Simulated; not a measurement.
# The band structure of Sn₅S₆

A slab with the composition Sn₅S₆, 15.7 Å thick, with a = 4.101 Å in the plane. These bands were taken from a PBEsol calculation with spin–orbit coupling by the program (a plane-wave cutoff of 420 eV and 12 × 12 × 1 k-points). Zero is the Fermi level.

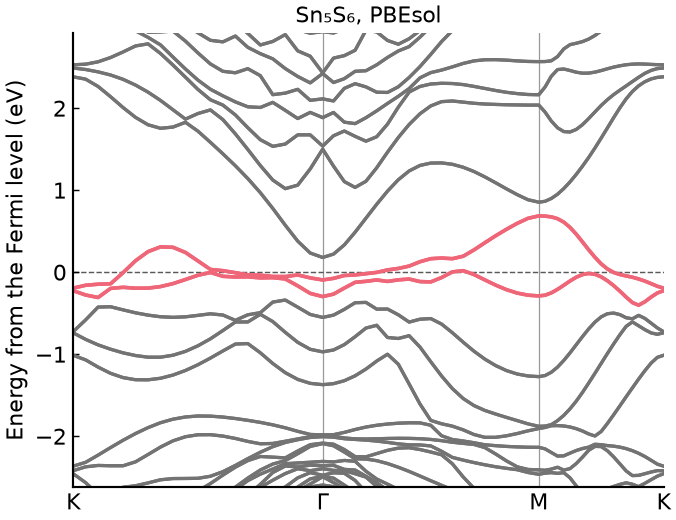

There is no gap: two bands pass through the Fermi level on the path, each holding both spins. The lowest of them runs from −0.40 eV between K and M (about 20 % of the way from K) to 0.02 eV between M and Γ (about 35 % of the way from M). Another, higher up, runs from −0.19 eV at K to 0.69 eV at M.

Cost of the run (SCF and bands, PBEsol, spin-orbit, Sn5S6, 11 atoms, k-mesh 12×12×1, cutoff 420 eV): 29 min of wall time on 2 threads of Arm Neoverse V1, shared host.
